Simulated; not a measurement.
# C₃H₉N: single-point calculation

The run: single-point calculation of C₃H₉N. Method and program: RKS PBE0-D4/def2-TZVPP.

The geometry is the reactant side of a reaction. The reaction was set up to form C5–H6 and H1–N7 and to break H1–C2 and H6–N7 (atoms counted from 1 in the order of the input); sticks are drawn by distance alone. The geometry comes from this level: PBE0-D4/def2-TZVP.

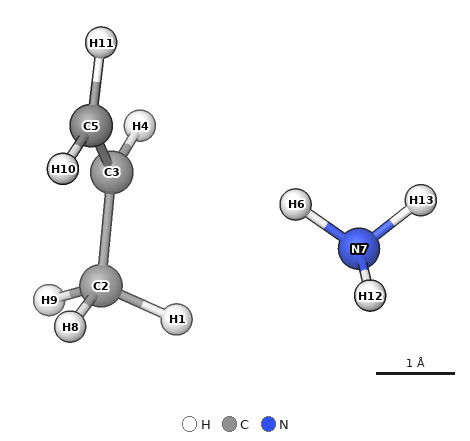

The structure (ball-and-stick view, seen at a tilt; atoms are numbered from 1 in the order of the input). Bond lengths as drawn: C–C 1.33 to 1.49 Å, C–H 1.08 to 1.09 Å and H–N 1.01 Å.

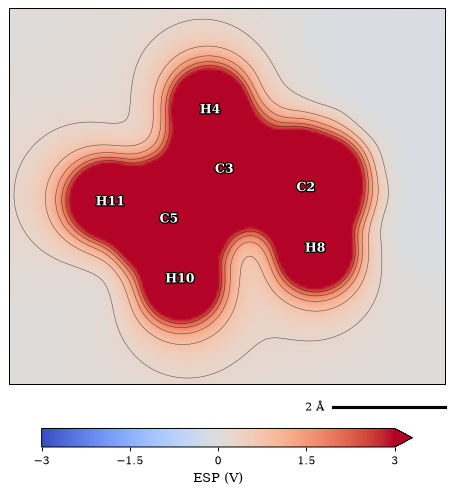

Molecular electrostatic potential on the plane of atoms C3, C2 and H8. The section cuts through C and H sites. The potential has no marked negative region in this plane.

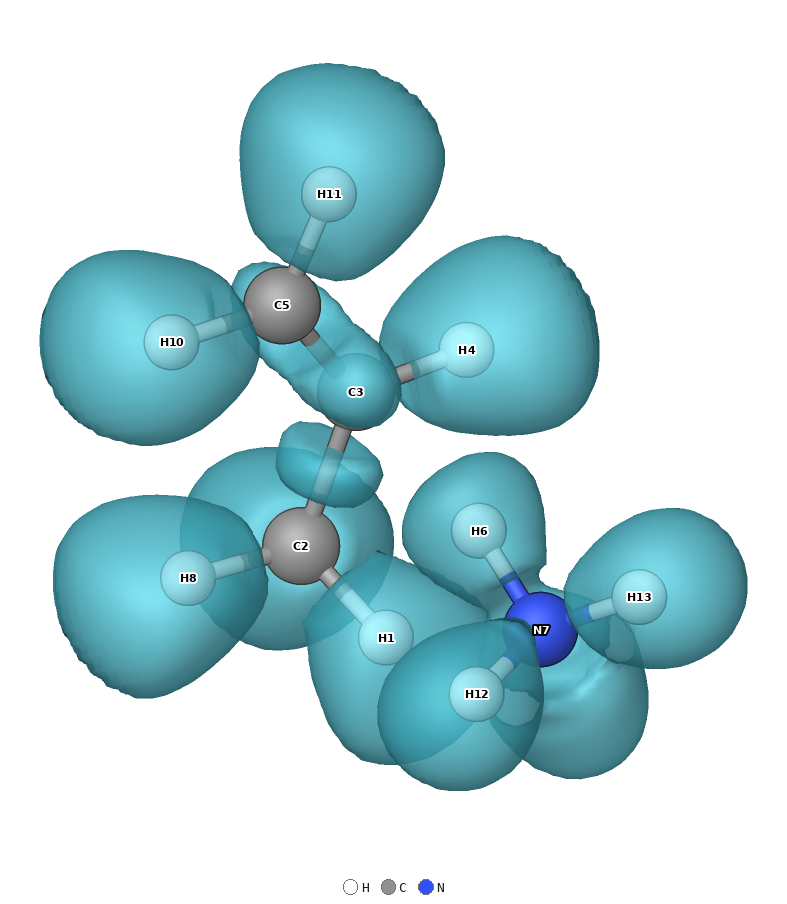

Isosurface of the ELF at 0.8 (cyan), seen at an oblique angle. Core shells and regions of very low density are left out. Along the contacts the grid gives the following. C3···H6 (2.63 Å): the ELF is only about 0.05 between them; a non-bonded, intermolecular contact. C–C (1.33 Å): the ELF peaks at about 0.90 between the atoms; a double or triple bond.

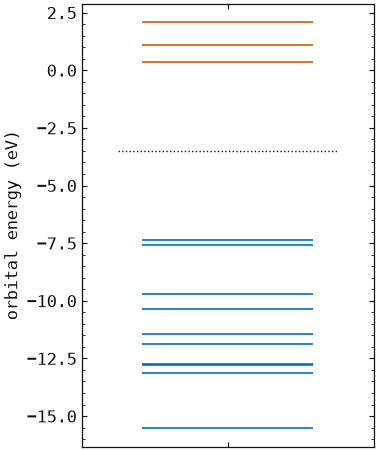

Orbital energies near the frontier; the dotted line parts filled from empty levels, and levels within 0.02 eV of each other stand side by side. Highest filled −7.34 eV, lowest empty 0.34 eV, 7.68 eV apart.

The input and output of the run follow.

**Input**
```yaml
crystal:
  periodic: [false, false, false]
  atoms:
    - {symbol: H, position_ang: [1.218454, -1.096537, 0.367963]}
    - {symbol: C, position_ang: [0.388389, -1.065029, 1.080536]}
    - {symbol: C, position_ang: [-0.872445, -0.685231, 0.386219]}
    - {symbol: H, position_ang: [-1.208158, -1.361265, -0.398338]}
    - {symbol: C, position_ang: [-1.591124, 0.401264, 0.639475]}
    - {symbol: H, position_ang: [0.481574, 0.901687, -1.208027]}
    - {symbol: N, position_ang: [1.361512, 0.877298, -1.712452]}
    - {symbol: H, position_ang: [0.638087, -0.355622, 1.872203]}
    - {symbol: H, position_ang: [0.305376, -2.061983, 1.524103]}
    - {symbol: H, position_ang: [-1.298305, 1.105346, 1.412993]}
    - {symbol: H, position_ang: [-2.499878, 0.622196, 0.091410]}
    - {symbol: H, position_ang: [1.922203, 1.648383, -1.371246]}
    - {symbol: H, position_ang: [1.154316, 1.069395, -2.684742]}
basis:
  gaussian: {orbitals: def2-TZVPP}
hamiltonian: {xc: pbe0, dispersion: d4}
output: {orbitals: {seedname: orbitals}}
```

Command:
```bash
dft run in.yaml --threads 4 --pin off --events-out ev --progress --plain --max-ram 9574MiB
```

**Log**
```
Functional definition: PBE0
  name "PBE0"
  cite "Adamo & Barone, J. Chem. Phys. 110, 6158 (1999) doi:10.1063/1.478522"
  cite "Perdew, Burke & Ernzerhof, Phys. Rev. Lett. 77, 3865 (1996) doi:10.1103/PhysRevLett.77.3865"
  parent pbe
  parameter a = 0.25
  parameter kappa = 0.804
  parameter beta = 0.06672455060314922
  exchange = (1 - a)*pbe_x(kappa = kappa, mu = beta*pi^2/3) + a*exact_x
  correlation = pbe_c(beta = beta)
1226 factors; their error is unknown
mean field evaluation 1: about -4731.0990 eV, gradient 7.7e1 eV
mean field evaluation 2: about -4725.1316 eV, gradient 8.9e1 eV
mean field evaluation 4: about -4743.3503 eV, gradient 5.1e0 eV
mean field evaluation 8: about -4743.4064 eV, gradient 5.2e-2 eV
mean field evaluation 16: about -4743.4022 eV, gradient 4.3e-5 eV
mean field -4743.40220531 eV, -174.3168158516 hartree, gradient 4.3e-5 eV, S^2 0.000000; 0 other end points of the search recorded, 0 dependent functions left out
reference -4743.40223804 eV, -174.3168170543 hartree; 17, 17 occupied and 233, 233 virtual orbitals, 1226 factors
Total energy: -4743.54757433 eV, -174.3221580647 hartree
```

**Key numbers**

| quantity | value |
| --- | --- |
| outcome | converged |
| total energy | −4743.5476 eV |
| mean-field energy | −4743.4022 eV |
| dispersion energy | −0.1453 eV |
| SCF solution under orbital rotations | stable |
| HOMO | −7.34 eV |
| LUMO | 0.34 eV |
| hardware | 4 threads of Arm Neoverse V1, 23 GiB of memory available, shared host |
| wall time | 2.2 s (CPU time 7.9 s) |
| peak memory | 0.47 GiB |
